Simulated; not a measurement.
# CaPd3O4: forces, levels, charges and fields

Aim: for CaPd3O4, a crystal from a database, its volume scaled a little, find whether it is a metal or has a gap, how the charge is shared and how far the cell is from equilibrium. The atoms and the cell stay fixed.

Computed, not measured: unnamed code, DFT, r2SCAN, no spin polarisation, plane waves, PAW.

**The experiment to reproduce.**

From “Electron-phonon coupling in APd3O4: A = Ca, Sr, and Sr0.85Li0.15”, 2020, arxiv:2010.08813, for a ceramic of CaPd3O4: band gap 0.25 eV (from transport).

The runs below are set against these values where they give the same quantity.

## Step 1: The cell

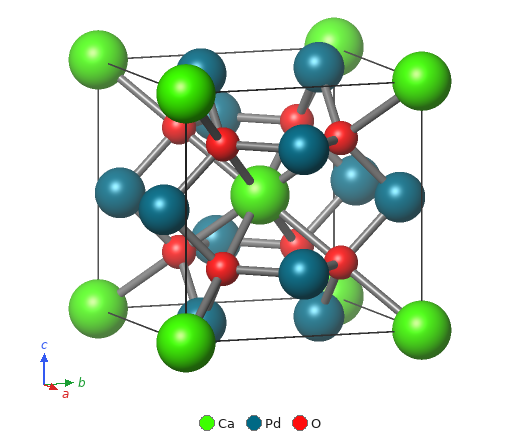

Viewed slightly off an axis; calcium green, palladium blue, oxygen red.

The structure is cubic, space group Pm-3n (No. 223). The conventional cell has a = 5.760 Å, b = 5.760 Å, c = 5.760 Å, α = 90.00°, β = 90.00°, γ = 90.00°. Ca (site symmetry m-3) has 8 O at 2.49 Å as nearest neighbours. Pd (site symmetry -4m2) is surrounded by 4 O at 2.04 Å. Around O (site symmetry 32) lie 3 Pd at 2.04 Å and 2 Ca at 2.49 Å.

In its conventional cell, by symmetry (the run takes the cell typed in the input):

```cif
data_structure
_symmetry_space_group_name_H-M 'Pm-3n'
_symmetry_Int_Tables_number 223
_cell_length_a 5.7603
_cell_length_b 5.7603
_cell_length_c 5.7603
_cell_angle_alpha 90.000
_cell_angle_beta 90.000
_cell_angle_gamma 90.000
_cell_volume 191.13
loop_
_atom_site_label
_atom_site_type_symbol
_atom_site_symmetry_multiplicity
_atom_site_Wyckoff_symbol
_atom_site_fract_x
_atom_site_fract_y
_atom_site_fract_z
_atom_site_occupancy
Ca1 Ca 2 a 0.00000 0.00000 0.00000 1
Pd1 Pd 6 c 0.25000 0.00000 0.50000 1
O1 O 8 e 0.25000 0.25000 0.25000 1
```

It is a restart: the density comes from an earlier run on this cell.

## Step 2: The run

input.yaml

```yaml
crystal:
  lattice:
    - [5.76028842, 0.0, 0.0]
    - [0.0, 5.76028842, 0.0]
    - [0.0, 0.0, 5.76028842]
  atoms:
    - { symbol: Ca, position: [0.0, 0.0, 0.0] }
    - { symbol: Ca, position: [0.5, 0.5, 0.5] }
    - { symbol: Pd, position: [0.25, 0.0, 0.5] }
    - { symbol: Pd, position: [0.5, 0.75, 0.0] }
    - { symbol: Pd, position: [0.75, 0.0, 0.5] }
    - { symbol: Pd, position: [0.5, 0.25, 0.0] }
    - { symbol: Pd, position: [0.0, 0.5, 0.75] }
    - { symbol: Pd, position: [0.0, 0.5, 0.25] }
    - { symbol: O, position: [0.25, 0.25, 0.25] }
    - { symbol: O, position: [0.25, 0.75, 0.75] }
    - { symbol: O, position: [0.75, 0.75, 0.25] }
    - { symbol: O, position: [0.75, 0.25, 0.75] }
    - { symbol: O, position: [0.75, 0.75, 0.75] }
    - { symbol: O, position: [0.75, 0.25, 0.25] }
    - { symbol: O, position: [0.25, 0.25, 0.75] }
    - { symbol: O, position: [0.25, 0.75, 0.25] }
  symmetry: { tolerance: 0.0003 }
kpoints:
  mp_grid: { grid: [5, 5, 5], shift: [0, 0, 0] }
magnetization:
  spin_polarized: false
scf:
  occupations: { method: tetrahedron }
  lower_state_search: "off"
  max_iter: 200
hamiltonian:
  pseudopotentials: { kind: paw }
  xc: r2scan
basis:
  ecutwfc: 500
  fft_grid_basis: typed
output:
  forces: true
  stress: true
  eigenvalues: true
  bader: true
  populations: true
  elf: true
  write_potential: true
  volumetric_format: npy
  dos:
    e_range: [-12, 8]
    de: 0.05
    projected: { site_lists: { Ca: [Ca], O: [O], Pd: [Pd] } }
checkpoint:
  read: saved_state
```

The log of the run, shortened:

```text
Warning: output.forces, output.stress, relax.cell or npt_langevin: where a Kohn–Sham band that disperses or a degenerate level is filled in part under the method tetrahedron, the forces or the stress that this run publishes need not agree with its energy (scf.occupations.method in the [...]
Warning: RAYON_NUM_THREADS=1 ignored (pool sized by the plan → 1); use --threads N
band count auto-derived: 107 (N_el = 176.0; filled up to band 88; 106 by the electrons, moments and atoms)
[...]
Pseudopotentials: kind: paw
Pseudopotential: Ca, paw, valence charge 10, recommended cutoff 500 eV (meta_gga), Ca.paw
Pseudopotential: Pd, paw, valence charge 18, recommended cutoff 500 eV (meta_gga), Pd.paw
Pseudopotential: O, paw, valence charge 6, recommended cutoff 500 eV (meta_gga), O.paw
Functional definition: r2SCAN
[...]
Crystal: 16 atoms, lattice volume = 191.132 Å³
Basis set: ecut = 500 eV, 4945 PW (Γ), exchange–correlation on 180×180×180 points (64 copies of the dense FFT grid, shifted against one another)
Bands: 107, of which v1, the nominal top of the filled ones, is band 88 counted from 1 (87 counted from 0)
Symmetry: 48 space group operations
Space group: Pm-3n (ITA 223), of the structure as read, at distance tolerance 1.7e-3 Å
k-points: 10 of 125
[...]
SCF iter   1: F=—  HF=-50107.283448 eV  |F-HF|=—  |Δ(HF+E_count)|=         —  Δρ=2.26e-3  dr2=1.18e-3  dr2_τ=1.55e-3  ethr=6.63e-7  ⟨swp⟩=5.4  Hψ=7121  notcnv=0
[...]
  atom   2  Ca     0.00000000    -0.00000000     0.00000000
  atom   3  Pd     0.00000000     0.00000000     0.00000000
  atom   4  Pd    -0.00000000     0.00000000     0.00000000
  atom   5  Pd    -0.00000000    -0.00000000     0.00000000
  atom   6  Pd     0.00000000     0.00000000     0.00000000
  atom   7  Pd    -0.00000000     0.00000000     0.00000000
  atom   8  Pd    -0.00000000     0.00000000     0.00000000
[...]
--- Stress (GPa, compression-positive) ---
        0.102611       0.000000       0.000000
        0.000000       0.102611       0.000000
       -0.000000       0.000000       0.102611
  P = ⅓ Tr σ = 0.1026 GPa (1.026 kbar)
--- Band table (eV; the first three rows and the last of 10) ---
[...]
--- Löwdin populations: 16 sites ---
  site symbol       q [e]
     0     Ca      8.5273
     1     Ca      8.5273
     2     Pd     16.7550
     3     Pd     16.7550
     4     Pd     16.7550
     5     Pd     16.7550
     6     Pd     16.7550
     7     Pd     16.7550
     8      O      7.0504
     9      O      7.0504
    10      O      7.0504
    11      O      7.0504
    12      O      7.0504
    13      O      7.0504
    14      O      7.0504
    15      O      7.0504
  spilling = 0.011432 (of n_electrons = 176.000000)
--- Bader charges: 16 sites ---
  site symbol  charge [e]  shift [e]
     0     Ca      1.5943     0.0002
     1     Ca      1.5943     0.0002
     2     Pd      0.8331     0.0017
     3     Pd      0.8332     0.0017
     4     Pd      0.8331     0.0017
     5     Pd      0.8331     0.0017
     6     Pd      0.8331     0.0017
     7     Pd      0.8332     0.0017
     8      O     -1.0234     0.0012
     9      O     -1.0234     0.0012
    10      O     -1.0234     0.0012
    11      O     -1.0234     0.0012
    12      O     -1.0234     0.0012
    13      O     -1.0234     0.0012
    14      O     -1.0235     0.0012
    15      O     -1.0234     0.0012
  estimated error of the sums over rays = 8.5e-4 e
```

It took 1.7 min on 1 thread of an x86-64 CPU, shared host; peak memory 0.98 GiB.

## Step 3: How far from equilibrium

All forces vanish by the symmetry of the sites.

Diagonalising the stress gives 0.10, 0.10, 0.10 GPa, so P = 0.10 GPa (positive in compression).

## Step 4: Total and projected density of states

Counts of states in windows (eV from the Fermi level; tetrahedra), total and projected:

```csv
from,to,total,O p,Pd d
-4.5,-4.0,7.18,3.84,3.02
-4.0,-3.5,4.95,2.40,2.38
-3.5,-3.0,4.71,0.94,3.66
-3.0,-2.5,12.18,1.60,10.25
-2.5,-2.0,6.05,1.09,4.75
-2.0,-1.5,7.95,2.06,5.57
-1.5,-1.0,10.28,3.46,6.39
-1.0,-0.5,2.59,0.56,1.81
-0.5,0.0,1.59,0.26,1.18
0.0,0.5,0.94,0.25,0.62
0.5,1.0,2.21,0.68,1.27
1.0,1.5,2.68,0.99,1.43
1.5,2.0,2.85,1.20,1.46
2.0,2.5,2.55,1.21,1.24
2.5,3.0,0.78,0.39,0.37
3.0,3.5,0.28,0.01,0.02
```

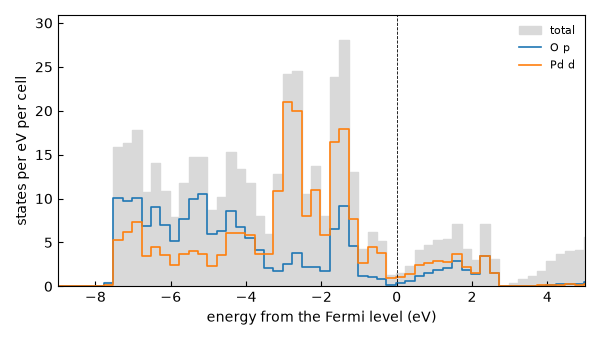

Total and projected density of states, in bins of 0.25 eV.

## Step 5: How the electrons are shared

By element, from the tables in the log (a charge is positive for electrons lost): Löwdin charges also hold the electrons that the projection spills.

```csv
element,atoms,Bader charge (e),Bader volume (Å³),Löwdin charge (e)
Ca,2,+1.59,11.0,+1.47
Pd,6,+0.83,14.5,+1.25
O,8,-1.02,10.3,-1.05
```

Löwdin charges rest on a small set of atomic orbitals that misses 1.1 % of the electrons, so they need not add up to the cell's charge and can differ from Bader's even in sign.

## Step 6: Maps of the fields

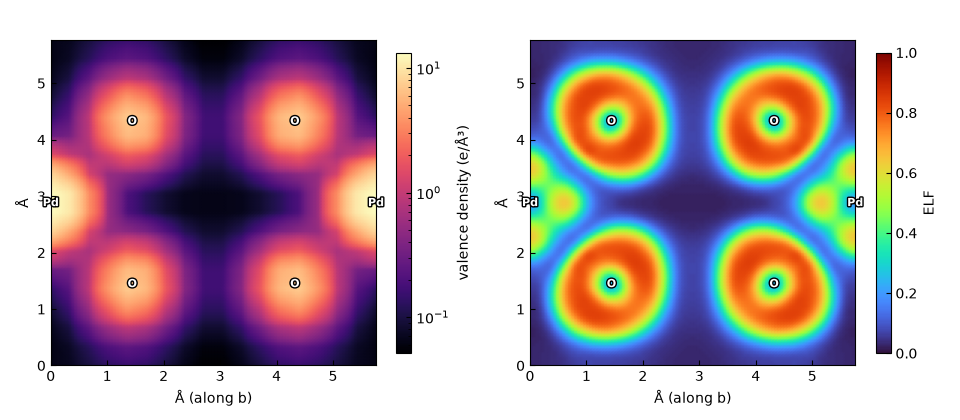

Valence density (left, log scale) and ELF (right) in the plane spanned by b and c at height 0.750 along a (axes of the input's cell); atoms within 0.2 Å are lettered. Inside the augmentation spheres the fields are the smooth ones.

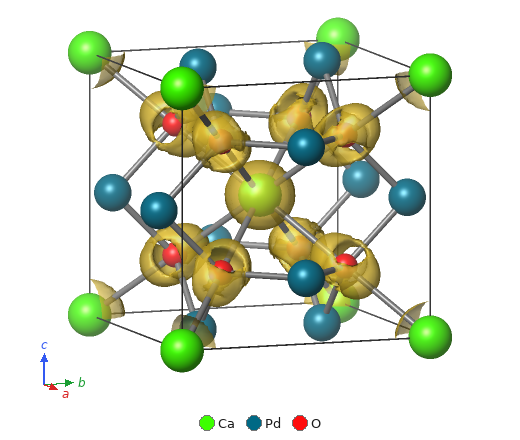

Surface of ELF = 0.80 in one cell.

Along short contacts, where the density is least:

```csv
contact,length (Å),minimum at (fraction),density (e/Å³),ELF
Pd3–O9,2.037,0.53,0.708,0.21
Ca1–O9,2.494,0.50,0.193,0.06
```

## Step 7: Results

| quantity | value |
| --- | --- |
| largest force | 0.000 eV/Å |
| pressure | 0.1 GPa |
| formation energy (elements from separate runs) | -1.35 eV/atom |
| character | metal |
| density of states, mean within 0.25 eV of the Fermi level | 1.4 per eV per cell |
| Bader charges | Ca +1.59, Pd +0.83, O -1.02 e |

**Reading.** It is a metal; within 0.25 eV of the Fermi level the density of states averages 1.4 per eV per cell, mostly Pd d (68 %) and O p (24 %). Ca loses most charge (+1.59 e on average) and O gains most (-1.02 e). Against the elements' reference phases (Ca fcc, Pd fcc, O2 molecule; separate runs with the same functional) the formation energy is -1.35 eV per atom, a bound cell by that test. The cell is close to its equilibrium volume (0.1 GPa). The compound has a measured gap of 0.25 eV (from transport; ceramic; quoted in “Electron-phonon coupling in APd3O4: A = Ca, Sr, and Sr0.85Li0.15”, 2020, arxiv:2010.08813); a metallic result here is the functional's error, not the solid's nature.

Against the measured gap of CaPd3O4, 0.25 eV (from transport; ceramic; quoted in “Electron-phonon coupling in APd3O4: A = Ca, Sr, and Sr0.85Li0.15”, 2020, arxiv:2010.08813), the calculated 0.00 eV is off by -0.25 eV. The calculation is for zero temperature, without spin-orbit coupling, at a pressure of 0.1 GPa, and reads a Kohn-Sham gap on the points sampled.

Keep in mind: empty levels are not fully converged; forces and stress under tetrahedra may miss the slope of the energy.
